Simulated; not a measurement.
# Electron bands of SiO₂

SiO₂ in the tetragonal space group P4₂/mnm; a = 4.195 Å and c = 2.678 Å. The plot shows bands taken from a PBEsol calculation by the program (a plane-wave cutoff of 600 eV and 6 × 6 × 8 k-points). Dots are the computed points. Zero is the top of the valence band.

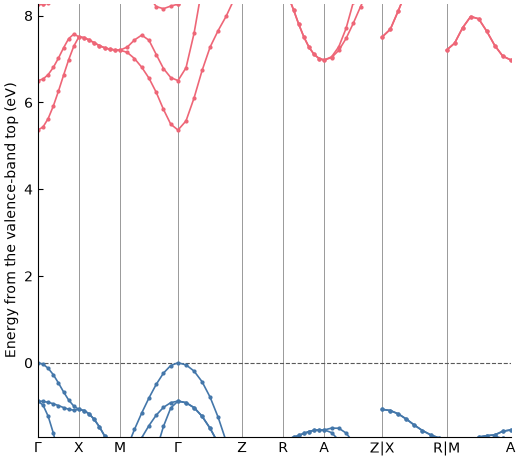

Both band edges lie at Γ on this path. The smallest gap on the path, 5.36 eV, is a vertical one to within 0.01 eV. Gaps from PBEsol tend to fall short of measured ones, often by a third or more.

| point | highest filled (eV) | lowest empty (eV) | difference (eV) |
| --- | --- | --- | --- |
| Γ | 0.00 | 5.36 | 5.36 |
| X | −1.07 | 7.51 | 8.59 |
| M | −2.27 | 7.21 | 9.47 |
| Z | −2.68 | 8.88 | 11.56 |
| R | −1.76 | 8.59 | 10.34 |
| A | −1.55 | 6.98 | 8.52 |

Some of these levels lie outside the frame of the plot.

Measured cost: 5.7 s on 4 threads of Arm Neoverse V1, shared host (SCF, dense-mesh levels and bands, from a saved state, PBEsol, SiO2, 6 atoms, k-mesh 6×6×8, cutoff 600 eV, dense mesh 10×10×16). The earlier runs whose files it reads are not counted.
